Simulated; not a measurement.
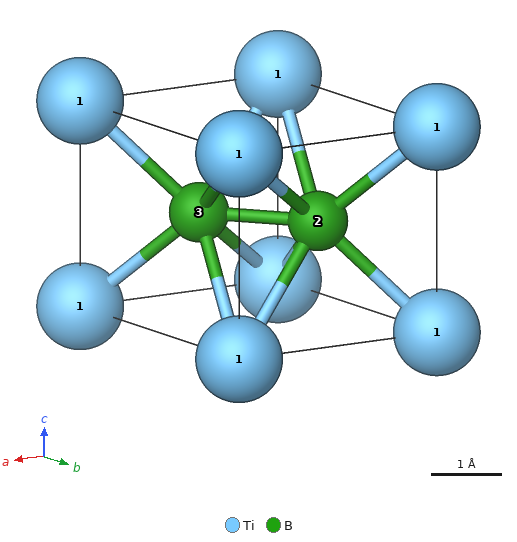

*The structure as given in the input (ball-and-stick view of the cell of the calculation, seen at an oblique angle; atoms are numbered from 1 in the order of the input).*

Near neighbours in the crystal (not all of them lie inside the picture): Ti has 12 B at 2.38 Å; B has 3 B at 1.75 Å and 6 Ti at 2.38 Å.

Single-point calculation, with input and output: TiB$_{2}$

The run: single-point calculation of TiB$_{2}$ (3 atoms in the cell). Method and program: DFT, PBE, paw_fr, spin-orbit coupling.

The structure derives from a Materials Project entry. Figures and captions count atoms from 1; the log counts them from 0 in places.

## Input file
```yaml
crystal:
  lattice:
    - [3.0318910856, 0.0, 0.0]
    - [-1.5159455428, 2.6256947017, 0.0]
    - [0.0, 0.0, 3.2244184974]
  atoms:
    - { symbol: Ti, position: [0.0, 0.0, 0.0] }
    - { symbol: B, position: [0.3333333333, 0.6666666667, 0.5] }
    - { symbol: B, position: [0.6666666667, 0.3333333333, 0.5] }
basis:
  ecutwfc: 420
kpoints:
  mp_grid: { grid: [18, 18, 14], shift: [0.5, 0.5, 0.5] }
hamiltonian:
  xc: pbe
  pseudopotentials: { kind: paw_fr }
scf:
  occupations: { method: gaussian, width: 0.1 }
output:
  forces: true
  eigenvalues: true
  stress: true
magnetization:
  noncollinear: true
  spin_orbit: true
```

Run on 1 thread of Intel Xeon (Granite Rapids), 192 GiB of memory available, shared host.

Launched with:
```bash
dft run input.yaml --threads 1 --pin off --max-ram 2560MiB --backend cpu --events-out ev --progress --plain --runs-dir out
```

## The program's output
```
Warning: crystal.symmetry: narrowed to the stabiliser of the k-point mesh — unitary ops 24 → 8, anti-unitary 24 → 8; excluded 32 operations that carry a point of the 18×18×14 mesh (shift [0.5, 0.5, 0.5]) off the mesh (the run samples exactly the mesh kpoints.mp_grid names, as under crystal.symmetry.detect: false, and its converged state has the mesh's symmetry, not the crystal's; ε∞, the Born charges and the force constants of a linear response (`dielectric:` by the response, `phonons.method: dfpt`) are averaged over those of the crystal's operations that the state keeps within a tolerance, where `mesh_tensors`, `unaveraged_element` or `gamma_mean_max_change_ev_ang2` stands beside them; a row that `dielectric.field_direction` solves alone is averaged likewise, with nothing beside; a Γ-centred mesh of equal divisions is mapped onto itself by every operation and keeps the whole group, as does a half-shifted one under kpoints.further_shifts: images)
Engine: dft, x86_64-unknown-linux-gnu
Pseudopotentials: kind: paw_fr
Pseudopotential: Ti, paw_fr, valence charge 12, recommended cutoff 420 eV (normal), Ti.paw#standard-fr
Pseudopotential: B, paw_fr, valence charge 3, recommended cutoff 420 eV (normal), B.paw#standard-fr
Functional definition: PBE
  parameter kappa = 0.804
  parameter beta = 0.06672455060314922
  exchange = pbe_x(kappa = kappa, mu = beta*pi^2/3)
  correlation = pbe_c(beta = beta)
non-collinear run that drives no moment, with spin-orbit: no starting moment large enough to seed its density (crystal.atoms[].spin), no starting occupations that ask for one, no magnetisation constraint and no magnetic field, so the semilocal B_xc is pinned to zero
Crystal: 3 atoms, lattice volume = 25.669 Å³
Basis set: ecut = 420 eV, 503 PW (Γ), exchange–correlation on 48×48×48 points (8 copies of the dense FFT grid, shifted against one another)
Bands: 26, of which v1, the nominal top of the filled ones, is band 18 counted from 1 (17 counted from 0)
Symmetry: 8 space group operations + 8 with time reversal
k-points: 630 of 4536
Projection manifold: j_resolved (fully-relativistic pseudo-atomic orbitals)
Non-local potential: Ti, projectors of the file, l = 0: 3, l = 1: 4, l = 2: 6, l = 3: 2
Non-local potential: B, projectors of the file, l = 0: 2, l = 1: 4, l = 2: 2
PAW form: soft (Blöchl's): semilocal exchange-correlation on the pseudo side does not see the compensation charge
PAW one-centre angular grid: Ti, 590 points (default); XC on 96 Gauss nodes
PAW one-centre angular grid: B, 110 points (default); XC on 64 Gauss nodes
Initial density: superposition of atomic densities (chi_scale 0.1, normalization cell, long waves kept (reshape's long-wave potential 0.00 eV rms))
Initial wavefunctions: pseudopotential atomic-orbital guess
Functional: x = pbe(κ = 0.804, μ = 0.2195149727645171), c = pbe(β = 0.06672455060314922)
SCF iter   1: F=—  HF=-2816.015163 eV  |F-HF|=—  |Δ(HF+E_count)|=         —  Δρ=1.05e-1  dr2=4.60e0  dr2_m=0.00e0 (ungated)  ethr=3.10e-3  |M|=0.00e0 ∫|m|=0.00e0 μB  |m|>n=0.0e0 m-floor=0.0e0 τ_xc=0.0e0  β_m=0.30  ⟨swp⟩=5.1  Hψ=38548  notcnv=0
preconditioner: auto → none  [metal: Δε(μ)=0.012 eV  Ē_g=9.439 eV  σ=0.100 eV  W_gap=0.07  n_scr=8 (ndim 8)  ℏωp=23.2 eV  f_vac=0.000  D(μ)=0.46/eV (n_scr^D=0)  sad-step TF]
SCF iter   2: F=—  HF=-2815.142910 eV  |F-HF|=—  |Δ(HF+E_count)|=   8.72e-1  Δρ=5.84e-2  dr2=1.47e0  dr2_m=0.00e0 (ungated)  ethr=3.10e-3  |M|=0.00e0 ∫|m|=0.00e0 μB  |m|>n=0.0e0 m-floor=0.0e0 τ_xc=0.0e0  β_m=0.47  ⟨swp⟩=3.4  Hψ=17743  notcnv=0  defer=1708
SCF iter   3: F=—  HF=-2814.765951 eV  |F-HF|=—  |Δ(HF+E_count)|=   3.77e-1  Δρ=1.47e-2  dr2=3.62e-2  dr2_m=0.00e0 (ungated)  ethr=3.10e-3  |M|=0.00e0 ∫|m|=0.00e0 μB  |m|>n=0.0e0 m-floor=0.0e0 τ_xc=0.0e0  β_m=0.61  ⟨swp⟩=3.0  Hψ=13631  notcnv=0  defer=1700
SCF iter   4: F=—  HF=-2814.766182 eV  |F-HF|=—  |Δ(HF+E_count)|=   2.31e-4  Δρ=5.20e-3  dr2=9.59e-3  dr2_m=0.00e0 (ungated)  ethr=2.01e-4  |M|=0.00e0 ∫|m|=0.00e0 μB  |m|>n=0.0e0 m-floor=0.0e0 τ_xc=0.0e0  β_m=0.62  ⟨swp⟩=2.2  Hψ=17738  notcnv=0  defer=1660
SCF iter   5: F=—  HF=-2814.764388 eV  |F-HF|=—  |Δ(HF+E_count)|=   1.79e-3  Δρ=1.04e-3  dr2=2.16e-4  dr2_m=0.00e0 (ungated)  ethr=5.33e-5  |M|=0.00e0 ∫|m|=0.00e0 μB  |m|>n=0.0e0 m-floor=0.0e0 τ_xc=0.0e0  β_m=0.64  ⟨swp⟩=2.4  Hψ=12347  notcnv=0  defer=1660
SCF iter   6: F=—  HF=-2814.764429 eV  |F-HF|=—  |Δ(HF+E_count)|=   4.09e-5  Δρ=3.36e-4  dr2=2.74e-5  dr2_m=0.00e0 (ungated)  ethr=1.20e-6  |M|=0.00e0 ∫|m|=0.00e0 μB  |m|>n=0.0e0 m-floor=0.0e0 τ_xc=0.0e0  β_m=0.78  ⟨swp⟩=2.4  Hψ=10124  notcnv=0  defer=1660
SCF iter   7: F=—  HF=-2814.764429 eV  |F-HF|=—  |Δ(HF+E_count)|=   2.94e-7  Δρ=6.77e-5  dr2=1.33e-6  dr2_m=0.00e0 (ungated)  ethr=1.52e-7  |M|=0.00e0 ∫|m|=0.00e0 μB  |m|>n=0.0e0 m-floor=0.0e0 τ_xc=0.0e0  β_m=0.77  ⟨swp⟩=2.3  Hψ=9982  notcnv=0  defer=1660
SCF iter   8: F=-2814.764428 eV  HF=-2814.764428 eV  |F-HF|=4.20e-9  |Δ(HF+E_count)|=   1.68e-7  Δρ=4.41e-6  dr2=6.35e-9  dr2_m=0.00e0 (ungated)  ethr=5.56e-10  |M|=0.00e0 ∫|m|=0.00e0 μB  |m|>n=0.0e0 m-floor=0.0e0 τ_xc=0.0e0  ⟨swp⟩=7.8  Hψ=40393  notcnv=0
SCF 1 converged in 8 iterations: F = -2814.764428 eV  dr2 = 6.35e-9
  greatest PAW one-centre occupation: 0.999 electrons in one spin orbital (limit 2), on the Ti atom at site 0 (counted from 0), in its partial waves of l = 0
```

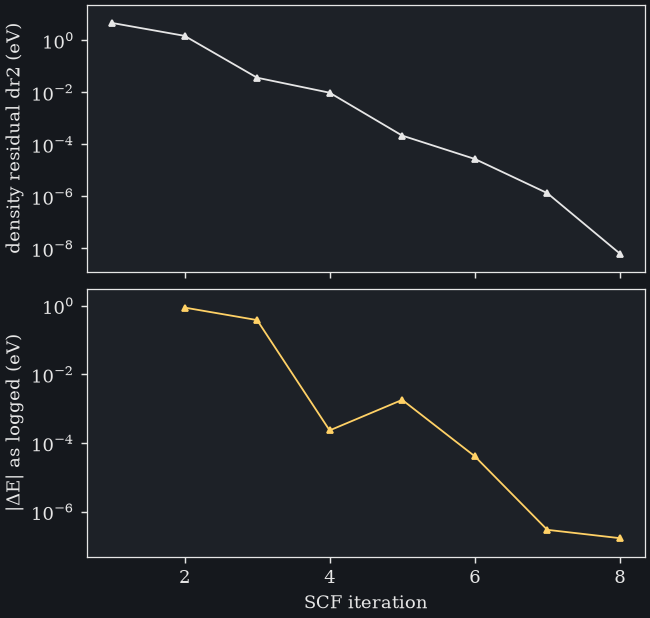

*Convergence of the self-consistent field: density residual dr2 and size of the energy change against the SCF iteration.*

The residual falls at every step.

```
SCF converged after 8 iterations
Magnetization: |M| = 0.0000 μB,  M = (+0.0000, +0.0000, +0.0000) μB
Absolute magnetization: 0.0000 μB (∫|m|)
  site 0: m = (+0.0000, +0.0000, +0.0000) μB, |m| = 0.0000 μB  (R = 0.98 Å)
  site 1: m = (+0.0000, +0.0000, +0.0000) μB, |m| = 0.0000 μB  (R = 0.72 Å)
  site 2: m = (+0.0000, +0.0000, +0.0000) μB, |m| = 0.0000 μB  (R = 0.72 Å)
Free energy (F): -2814.764428 eV
Harris-Foulkes:  -2814.764428 eV  (|F-HF|=4.20e-9)
Internal energy: -2814.762155 eV  (E = F + TS)
E sigma→0 (E₀):  -2814.763292 eV
Entropy (-TS):   -0.002274 eV (-0.758 meV/atom)
Fermi energy:    15.213965 eV
--- Per-component energies (eV) ---
  E_band       = -93.795902
  E_kinetic    = 375.930905
  E_local      = -787.741627  (includes V_loc(G=0)·N_el)
  E_nonlocal   = 28.795744
  E_hartree    = 333.955518
  E_xc         = -165.087832
  E_vxc        = -202.785546  (∫ρ·V_xc dr)
  E_paw        = -1204.681950  (= ΣΔE_a)
  E_vpaw       = -175.903916  (= ΣTr[D̂ρ^β])
  E_aug_tail   = 0.000100  (compensation charges beyond the density's cutoff)
  E_ewald      = -1395.933013
  E_smearing   = -0.002274  (= −TS)
  E_closure    = 0.000000  (closes the sum)
  Σ components = -2814.764428   (vs F -2814.764428, Δ=0.00e0)
--- Forces (eV/Å), atoms counted from 1 ---
  atom   1  Ti     0.00000000     0.00000000     0.00000000
  atom   2  B     -0.00424584     0.00245134     0.00000000
  atom   3  B      0.00424584    -0.00245134     0.00000000
  max |Σ_I F_I| component: 0.00e0 eV/Å
--- Stress (GPa, compression-positive) ---
        0.085164       0.017018       0.000000
        0.017018       0.104815       0.000000
        0.000000       0.000000      -0.134805
  P = ⅓ Tr σ = 0.0184 GPa (0.184 kbar)
--- Band table (eV; the first three rows and the last of 630) ---
  k-point 0: bands = ["-41.7541", "-41.7541", "-18.3881", "-18.3881", "-17.7641", "-17.7641", "-17.5921", "-17.5921", "1.7161", "1.7161", "12.4273", "12.4273", "12.4886", "12.4886", "12.5490", "12.5490", "13.3879", "13.3879", "16.9954", "16.9954", "17.0928", "17.0928", "18.6063", "18.6063", "18.6437", "18.6437"]
  k-point 1: bands = ["-41.7527", "-41.7527", "-18.3985", "-18.3985", "-17.7719", "-17.7719", "-17.5905", "-17.5905", "1.8504", "1.8504", "11.5749", "11.5749", "12.5286", "12.5286", "12.6484", "12.6484", "14.1478", "14.1478", "16.6583", "16.6583", "16.7663", "16.7663", "18.4674", "18.4674", "18.5147", "18.5147"]
  k-point 2: bands = ["-41.7501", "-41.7501", "-18.4180", "-18.4180", "-17.7850", "-17.7850", "-17.5875", "-17.5875", "2.1084", "2.1084", "10.6192", "10.6192", "12.7268", "12.7268", "12.8441", "12.8441", "14.8184", "14.8184", "16.1943", "16.1943", "16.3396", "16.3396", "18.1111", "18.1111", "18.1747", "18.1747"]
  k-point 629: bands = ["-41.6878", "-41.6878", "-18.5528", "-18.5528", "-17.9860", "-17.9860", "-17.7382", "-17.7382", "5.3763", "5.3763", "7.6396", "7.6396", "10.5394", "10.5394", "11.2965", "11.2965", "12.0841", "12.0841", "17.6156", "17.6156", "18.0580", "18.0580", "19.5783", "19.5783", "19.6914", "19.6914"]
```

## Key numbers

| quantity | value |
| --- | --- |
| outcome | converged |
| space group (tolerance 0.01 Å) | P6/mmm (191) |
| electrons treated | 18 |
| free energy | −2814.7644 eV |
| Fermi energy | 15.214 eV |
| gap on the k-point mesh | none (metallic) |
| net moment of the cell | 0.00 μB |
| integrated absolute moment | 0.00 μB |
| pressure | 0.02 GPa |
| largest force (length of the vector) | 0.005 eV/Å |
| wall time | 35 s |
| peak memory | 0.92 GiB |

## Remarks

Settings chosen away from the usual ones: hamiltonian.pseudopotentials set to {"kind": "paw_fr"}; magnetization set to {"noncollinear": true, "spin_orbit": true}; kpoints.mp_grid.shift set to [0.5, 0.5, 0.5]. The program warns: the k-point mesh lowers the symmetry that the run can use.
